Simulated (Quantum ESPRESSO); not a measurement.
Relaxation of cell and atoms of TiSi

- system: TiSi (Amm2, 2 atoms in the cell)
- method: Kohn-Sham DFT of a periodic cell, PBEsol, GBRV 1.5 PBEsol, no spin polarisation (Quantum ESPRESSO 7.5)

The structure derives from a Materials Project entry.

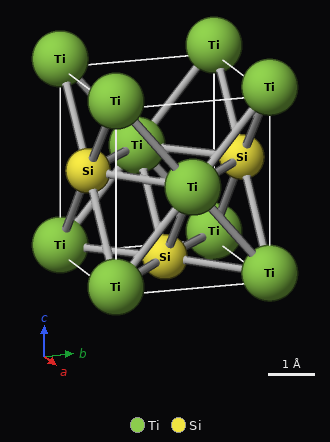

Fig. 1: The structure as given in the input (ball-and-stick view of the cell 2 times as large as that of the calculation, set on its symmetry axes, seen slightly off an axis). An atom can appear more than once, as a periodic image.

## Input file
```
&CONTROL
  calculation = 'vc-relax'
  prefix = 'pwscf'
  outdir = './tmp'
  pseudo_dir = './pseudo'
  tprnfor = .true.
  tstress = .true.
  disk_io = 'low'
  nstep = 40
  forc_conv_thr = 0.0004
  etot_conv_thr = 1d-05
/
&SYSTEM
  ibrav = 0
  nat = 2
  ntyp = 2
  ecutwfc = 45
  ecutrho = 360
  nbnd = 14
  occupations = 'smearing'
  smearing = 'fd'
  degauss = 0.00367493
/
&ELECTRONS
  conv_thr = 4d-10
  electron_maxstep = 120
  mixing_beta = 0.5
/
&IONS
  ion_dynamics = 'bfgs'
/
&CELL
  cell_dynamics = 'bfgs'
  press = 0
  press_conv_thr = 0.3
/
ATOMIC_SPECIES
Ti    47.8670 ti_pbesol_v1.4.uspp.F.UPF
Si    28.0850 si_pbesol_v1.uspp.F.UPF
CELL_PARAMETERS angstrom
   3.7989490000    0.0000000000    0.0000000000
   0.0000000000    1.8066970000    2.1394810000
   0.0000000000   -1.8066970000    2.1394810000
ATOMIC_POSITIONS crystal
Ti     0.0000000000    0.0448360000    0.0448360000
Si     0.5000000000    0.5566640000    0.5566640000
K_POINTS automatic
7 10 10 0 0 0
```

Command:
```bash
OMP_NUM_THREADS=1 mpirun -n 2 pw.x -nk 2 -in pw.in > pw.out
```

## Output
```
This program is part of the open-source Quantum ESPRESSO suite
     for quantum simulation of materials; please cite
         "P. Giannozzi et al., J. Phys.:Condens. Matter 21 395502 (2009);
         "P. Giannozzi et al., J. Phys.:Condens. Matter 29 465901 (2017);
         "P. Giannozzi et al., J. Chem. Phys. 152 154105 (2020);
          URL
     in publications or presentations arising from this work. More details at

     Message from routine setup:
     using ibrav=0 with symmetry is DISCOURAGED, use correct ibrav instead

     K-points division:     npool     =       2
     Subspace diagonalization in iterative solution of the eigenvalue problem:
     a serial algorithm will be used

     G-vector sticks info
     --------------------
     sticks:   dense  smooth     PW     G-vecs:    dense   smooth      PW
     Sum        1077     549    177                22795     8089    1497

     Using Slab Decomposition

     bravais-lattice index     =            0
     lattice parameter (alat)  =       7.1790  a.u.
     unit-cell volume          =     198.1909 (a.u.)^3
     number of atoms/cell      =            2
     number of atomic types    =            2
     number of electrons       =        16.00
     number of Kohn-Sham states=           14
     kinetic-energy cutoff     =      45.0000  Ry
     charge density cutoff     =     360.0000  Ry
     scf convergence threshold =      4.0E-10
     mixing beta               =       0.5000
     number of iterations used =            8  plain     mixing
     energy convergence thresh.=      1.0E-05
     force convergence thresh. =      4.0E-04
     press convergence thresh. =      3.0E-01
     Exchange-correlation= SLA  PW   PSX  PSC
                           (   1   4  10   8   0   0   0)
     nstep                     =           40

     celldm(1)=   7.178973  celldm(2)=   0.000000  celldm(3)=   0.000000
     celldm(4)=   0.000000  celldm(5)=   0.000000  celldm(6)=   0.000000

     crystal axes: (cart. coord. in units of alat)
               a(1) = (   1.000000   0.000000   0.000000 )
               a(2) = (   0.000000   0.475578   0.563177 )
               a(3) = (   0.000000  -0.475578   0.563177 )

     reciprocal axes: (cart. coord. in units 2 pi/alat)
               b(1) = (  1.000000  0.000000 -0.000000 )
               b(2) = ( -0.000000  1.051352  0.887820 )
               b(3) = (  0.000000 -1.051352  0.887820 )

     PseudoPot. # 1 for Ti read from file:
     ti_pbesol_v1.4.uspp.F.UPF
     Pseudo is Ultrasoft + core correction, Zval = 12.0
     Generated by new atomic code, or converted to UPF format
     Using radial grid of  851 points,  6 beta functions with:
                l(1) =   0
                l(2) =   0
                l(3) =   1
                l(4) =   1
                l(5) =   2
                l(6) =   2
     Q(r) pseudized with  6 coefficients,  rinner =    1.000   1.000   1.000
                                                       1.000   1.000

     PseudoPot. # 2 for Si read from file:
     si_pbesol_v1.uspp.F.UPF
     Pseudo is Ultrasoft + core correction, Zval =  4.0
     Generated by new atomic code, or converted to UPF format
     Using radial grid of  899 points,  6 beta functions with:
                l(1) =   0
                l(2) =   0
                l(3) =   1
                l(4) =   1
                l(5) =   2
                l(6) =   2
     Q(r) pseudized with  8 coefficients,  rinner =    0.900   0.900   0.900
                                                       0.900   0.900

     atomic species   valence    mass     pseudopotential
     Ti               12.00    47.86700     Ti( 1.00)
     Si                4.00    28.08500     Si( 1.00)

      4 Sym. Ops. (no inversion) found

   Cartesian axes

     site n.     atom                  positions (alat units)
         1        Ti     tau(   1) = (   0.0000000  -0.0000000   0.0505012  )
         2        Si     tau(   2) = (   0.5000000   0.0000000   0.6270008  )

     number of k points=   124  Fermi-Dirac smearing, width (Ry)=  0.0037

     Number of k-points >= 100: set verbosity='high' to print them.

     Dense  grid:    22795 G-vectors     FFT dimensions: (  45,  32,  32)

     Smooth grid:     8089 G-vectors     FFT dimensions: (  32,  24,  24)

     Check: negative core charge=   -0.000009

     Initial potential from superposition of free atoms

     starting charge      14.9993, renormalised to      16.0000

     negative rho (up, down):  1.351E-03 0.000E+00
     Starting wfcs are   14 randomized atomic wfcs

     Self-consistent Calculation

     iteration #  1     ecut=    45.00 Ry     beta= 0.50
     Davidson diagonalization with overlap
     ethr =  1.00E-02,  avg # of iterations =  3.8

     negative rho (up, down):  1.466E-03 0.000E+00

     total energy              =    -128.67423713 Ry
     estimated scf accuracy    <       0.35205377 Ry

     iteration #  2     ecut=    45.00 Ry     beta= 0.50
     Davidson diagonalization with overlap
     ethr =  2.20E-03,  avg # of iterations =  2.5

     negative rho (up, down):  9.652E-04 0.000E+00

     total energy              =    -128.72244729 Ry
     estimated scf accuracy    <       0.36206072 Ry

     iteration #  3     ecut=    45.00 Ry     beta= 0.50
     Davidson diagonalization with overlap
     ethr =  2.20E-03,  avg # of iterations =  1.5

     negative rho (up, down):  7.932E-04 0.000E+00

     total energy              =    -128.79353445 Ry
     estimated scf accuracy    <       0.01205910 Ry

     iteration #  4     ecut=    45.00 Ry     beta= 0.50
     Davidson diagonalization with overlap
     ethr =  7.54E-05,  avg # of iterations =  2.7

     negative rho (up, down):  6.695E-04 0.000E+00

     total energy              =    -128.79580574 Ry
     estimated scf accuracy    <       0.00020704 Ry

     iteration #  5     ecut=    45.00 Ry     beta= 0.50
     Davidson diagonalization with overlap
     ethr =  1.29E-06,  avg # of iterations =  4.2

     negative rho (up, down):  6.286E-04 0.000E+00

     total energy              =    -128.79585274 Ry
     estimated scf accuracy    <       0.00001390 Ry

     iteration #  6     ecut=    45.00 Ry     beta= 0.50
     Davidson diagonalization with overlap
     ethr =  8.69E-08,  avg # of iterations =  2.4

     negative rho (up, down):  6.241E-04 0.000E+00

     total energy              =    -128.79585493 Ry
     estimated scf accuracy    <       0.00000060 Ry

     iteration #  7     ecut=    45.00 Ry     beta= 0.50
     Davidson diagonalization with overlap
     ethr =  3.76E-09,  avg # of iterations =  2.9

     negative rho (up, down):  6.237E-04 0.000E+00

     total energy              =    -128.79585517 Ry
     estimated scf accuracy    <       0.00000018 Ry

     iteration #  8     ecut=    45.00 Ry     beta= 0.50
     Davidson diagonalization with overlap
     ethr =  1.12E-09,  avg # of iterations =  2.0

     negative rho (up, down):  6.237E-04 0.000E+00

     total energy              =    -128.79585522 Ry
     estimated scf accuracy    <       0.00000002 Ry

     iteration #  9     ecut=    45.00 Ry     beta= 0.50
     Davidson diagonalization with overlap
     ethr =  1.22E-10,  avg # of iterations =  1.9

     negative rho (up, down):  6.237E-04 0.000E+00

     total energy              =    -128.79585522 Ry
     estimated scf accuracy    <          4.0E-10 Ry

     iteration # 10     ecut=    45.00 Ry     beta= 0.50
     Davidson diagonalization with overlap
     ethr =  2.53E-12,  avg # of iterations =  3.4

     negative rho (up, down):  6.237E-04 0.000E+00

     End of self-consistent calculation

     Number of k-points >= 100: set verbosity='high' to print the bands.

     the Fermi energy is    13.1340 ev

!    total energy              =    -128.79585522 Ry
     estimated scf accuracy    <          4.1E-11 Ry
     smearing contrib. (-TS)   =      -0.00063997 Ry
     internal energy E=F+TS    =    -128.79521525 Ry

     The total energy is F=E-TS. E is the sum of the following terms:
     one-electron contribution =     -46.46103673 Ry
     hartree contribution      =      29.96505529 Ry
     xc contribution           =     -22.31067562 Ry
     ewald contribution        =     -89.98855820 Ry

     convergence has been achieved in  10 iterations

     negative rho (up, down):  6.237E-04 0.000E+00

     Forces acting on atoms (cartesian axes, Ry/au):

     atom    1 type  1   force =     0.00000000   -0.00000000    0.00162627
     atom    2 type  2   force =     0.00000000    0.00000000   -0.00162627

     Total force =     0.002300     Total SCF correction =     0.000000

     Computing stress (Cartesian axis) and pressure

     negative rho (up, down):  6.237E-04 0.000E+00
          total   stress  (Ry/bohr**3)                   (kbar)     P=      -45.10
  -0.00026108   0.00000000  -0.00000000          -38.41        0.00       -0.00
   0.00000000  -0.00028868   0.00000000            0.00      -42.47        0.00
  -0.00000000   0.00000000  -0.00036997           -0.00        0.00      -54.42

     BFGS Geometry Optimization
     Energy error            =      1.5E-03 Ry
     Gradient error          =      1.6E-03 Ry/Bohr
     Cell gradient error     =      5.4E+01 kbar

     number of scf cycles    =   1
     number of bfgs steps    =   0

     enthalpy           new  =    -128.7958552203 Ry

     new trust radius        =       0.0260419919 bohr
     new conv_thr            =       0.0000000004 Ry

     new unit-cell volume =    193.66836 a.u.^3 (    28.69869 Ang^3 )
     density =      4.39467 g/cm^3

CELL_PARAMETERS (angstrom)
   3.774152999   0.000000000  -0.000000000
   0.000000000   1.793658204   2.119692598
  -0.000000000  -1.793658204   2.119692598

ATOMIC_POSITIONS (crystal)
Ti              -0.0000000000        0.0450371197        0.0450371197
Si               0.5000000000        0.5564628803        0.5564628803

     NEW-OLD atomic charge density approx. for the potential
     New effective cutoffs (rho, wfc):  366.27   45.82

     Check: negative core charge=   -0.000008

     negative rho (up, down):  6.043E-04 0.000E+00

     Self-consistent Calculation

[... 97 further cycles ...]
     iteration #  2     ecut=    45.00 Ry     beta= 0.50
     Davidson diagonalization with overlap
     ethr =  2.14E-03,  avg # of iterations =  2.6

     negative rho (up, down):  1.032E-03 0.000E+00

     total energy              =    -128.73092862 Ry
     estimated scf accuracy    <       0.32170092 Ry

     iteration #  3     ecut=    45.00 Ry     beta= 0.50
     Davidson diagonalization with overlap
     ethr =  2.01E-03,  avg # of iterations =  1.5

     negative rho (up, down):  8.686E-04 0.000E+00

     total energy              =    -128.79535947 Ry
     estimated scf accuracy    <       0.01149889 Ry

     iteration #  4     ecut=    45.00 Ry     beta= 0.50
     Davidson diagonalization with overlap
     ethr =  7.19E-05,  avg # of iterations =  2.1

     negative rho (up, down):  7.334E-04 0.000E+00

     total energy              =    -128.79725235 Ry
     estimated scf accuracy    <       0.00021989 Ry

     iteration #  5     ecut=    45.00 Ry     beta= 0.50
     Davidson diagonalization with overlap
     ethr =  1.37E-06,  avg # of iterations =  3.8

     negative rho (up, down):  6.988E-04 0.000E+00

     total energy              =    -128.79727895 Ry
     estimated scf accuracy    <       0.00002229 Ry

     iteration #  6     ecut=    45.00 Ry     beta= 0.50
     Davidson diagonalization with overlap
     ethr =  1.39E-07,  avg # of iterations =  2.0

     negative rho (up, down):  6.937E-04 0.000E+00

     total energy              =    -128.79728310 Ry
     estimated scf accuracy    <       0.00000237 Ry

     iteration #  7     ecut=    45.00 Ry     beta= 0.50
     Davidson diagonalization with overlap
     ethr =  1.48E-08,  avg # of iterations =  1.9

     negative rho (up, down):  6.933E-04 0.000E+00

     total energy              =    -128.79728363 Ry
     estimated scf accuracy    <       0.00000014 Ry

     iteration #  8     ecut=    45.00 Ry     beta= 0.50
     Davidson diagonalization with overlap
     ethr =  8.98E-10,  avg # of iterations =  2.8

     negative rho (up, down):  6.933E-04 0.000E+00

     total energy              =    -128.79728368 Ry
     estimated scf accuracy    <          7.8E-09 Ry

     iteration #  9     ecut=    45.00 Ry     beta= 0.50
     Davidson diagonalization with overlap
     ethr =  4.87E-11,  avg # of iterations =  3.2

     negative rho (up, down):  6.933E-04 0.000E+00

     total energy              =    -128.79728368 Ry
     estimated scf accuracy    <          2.2E-11 Ry

     iteration # 10     ecut=    45.00 Ry     beta= 0.50
     Davidson diagonalization with overlap
     ethr =  1.39E-13,  avg # of iterations =  4.5

     negative rho (up, down):  6.933E-04 0.000E+00

     total energy              =    -128.79728368 Ry
     estimated scf accuracy    <          2.6E-11 Ry

     iteration # 11     ecut=    45.00 Ry     beta= 0.50
     Davidson diagonalization with overlap
     ethr =  1.39E-13,  avg # of iterations =  1.6

     negative rho (up, down):  6.933E-04 0.000E+00

     End of self-consistent calculation

     Number of k-points >= 100: set verbosity='high' to print the bands.

     the Fermi energy is    13.7978 ev

!    total energy              =    -128.79728368 Ry
     estimated scf accuracy    <          2.3E-13 Ry
     smearing contrib. (-TS)   =      -0.00064133 Ry
     internal energy E=F+TS    =    -128.79664236 Ry

     The total energy is F=E-TS. E is the sum of the following terms:
     one-electron contribution =     -45.11406737 Ry
     hartree contribution      =      29.69903335 Ry
     xc contribution           =     -22.37418873 Ry
     ewald contribution        =     -91.00741962 Ry

     convergence has been achieved in  11 iterations

     negative rho (up, down):  6.933E-04 0.000E+00

     Forces acting on atoms (cartesian axes, Ry/au):

     atom    1 type  1   force =    -0.00000000    0.00000000    0.00000303
     atom    2 type  2   force =     0.00000000   -0.00000000   -0.00000303

     Total force =     0.000004     Total SCF correction =     0.000000

     Computing stress (Cartesian axis) and pressure

     negative rho (up, down):  6.933E-04 0.000E+00
          total   stress  (Ry/bohr**3)                   (kbar)     P=        0.05
   0.00000036   0.00000000   0.00000000            0.05        0.00        0.00
   0.00000000   0.00000047  -0.00000000            0.00        0.07       -0.00
   0.00000000  -0.00000000   0.00000024            0.00       -0.00        0.04

=------------------------------------------------------------------------------=
   JOB DONE.
=------------------------------------------------------------------------------=
```

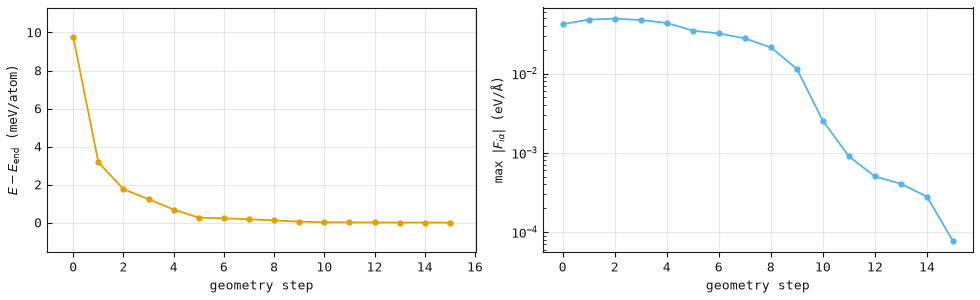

Fig. 2: Progress of the relaxation, step by step (steps are counted from 0).

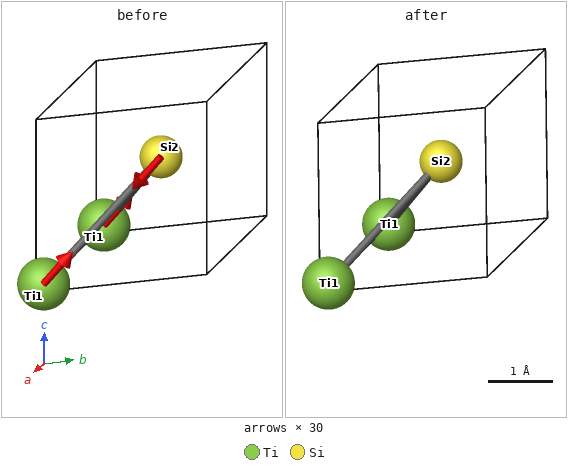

Fig. 3: Before (left) and after (right) the relaxation, at one scale (ball-and-stick view of the cell of the calculation, seen slightly off an axis). The red arrows give the displacements (without the part carried along by the change of the cell), magnified 30 times. After 15 geometry steps the energy has fallen by 9.8 meV per atom. The largest force component goes from 0.042 to under 0.0001 eV/Å. The largest moves relative to the cell, 0.024 Å, are those of Ti1 and Si2. By element the largest moves are Ti 0.024 Å, Si 0.024 Å. The volume changes by −3.8 %, with a 3.799 → 3.802 Å (+0.1 %), b = c 2.800 → 2.740 Å (−2.1 %), α 80.4° → 81.8°. Among the contacts that change: Ti1–Si2 2.899 → 2.811 Å, Ti1–Ti1 2.800 → 2.740 Å. The space group (tolerance 0.01 Å) goes from Amm2 (No. 38) to Cmmm (No. 65). (Atoms are counted from 1 in the order of the input.)

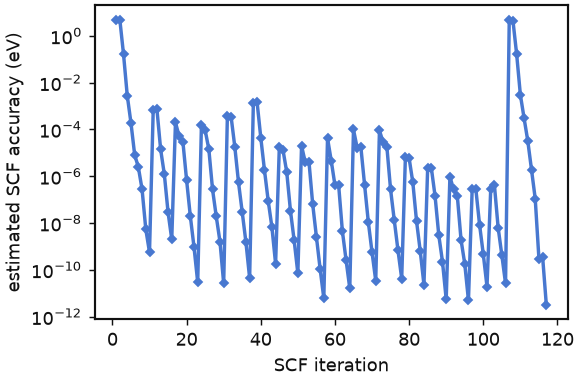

Fig. 4: Convergence of the self-consistent field: estimated SCF accuracy against the iteration. The field takes 117 iterations in all.

## Summary

```csv
quantity,value
outcome,converged
space group (tolerance 0.01 Å),Amm2 (38) → Cmmm (65)
electrons treated,16
free energy,−1752.3763 eV
Fermi energy,13.798 eV
gap on the k-point mesh,none (metallic)
pressure,0.01 GPa
final volume,28.26 Å³
largest force (length of the vector) at the end,under 0.001 eV/Å
final cell,"a = 3.802 Å, b = 2.740 Å, c = 2.740 Å, α = 81.79°, β = 90.00°, γ = 90.00°"
hardware,"2 threads of Intel Xeon @ 2.50GHz (Skylake/Cascade Lake), 189 GiB of memory available, shared host"
wall time,6.1 min (CPU time 12 min)
peak memory,0.22 GiB
```

## Remarks

Notes on the run: negative rho.
